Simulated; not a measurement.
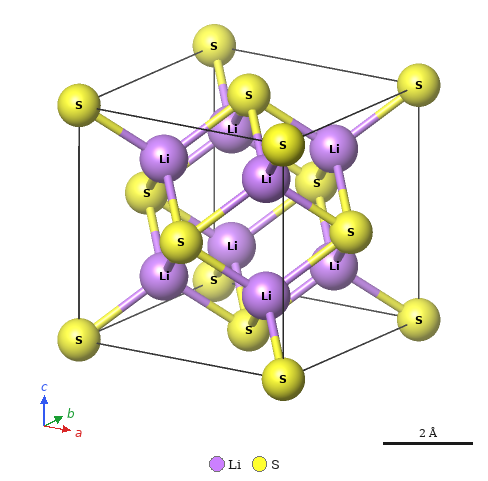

Crystal structure, ball-and-stick style, seen from a general direction. The wireframe shows the conventional unit cell.

Li2S, space group Fm-3m (No. 225), a = 5.57 Å, b = 5.57 Å, c = 5.57 Å, α = 90.00°, β = 90.00°, γ = 90.00°.

Level of theory and settings: DFT LDA, scalar-relativistic, plane waves, PAW, an energy cutoff of 420 eV, k-points about 0.24 Å⁻¹ apart, no spin polarisation.

### Does it come out as a metal, or with a gap?

An insulator at this level, with a gap of 3.12 eV on the k-mesh (the true edges may lie between mesh points, so the gap can be somewhat smaller).

Provenance: a structure as deposited in the Crystallography Open Database. What is shown is the relaxed result from the program, DFT LDA, scalar-relativistic, plane waves, PAW.

Time and hardware: the LDA cell relaxation behind this (3 atoms in its input) needed 3.2 s of wall time on one thread (processor not recorded). The program was a development build.
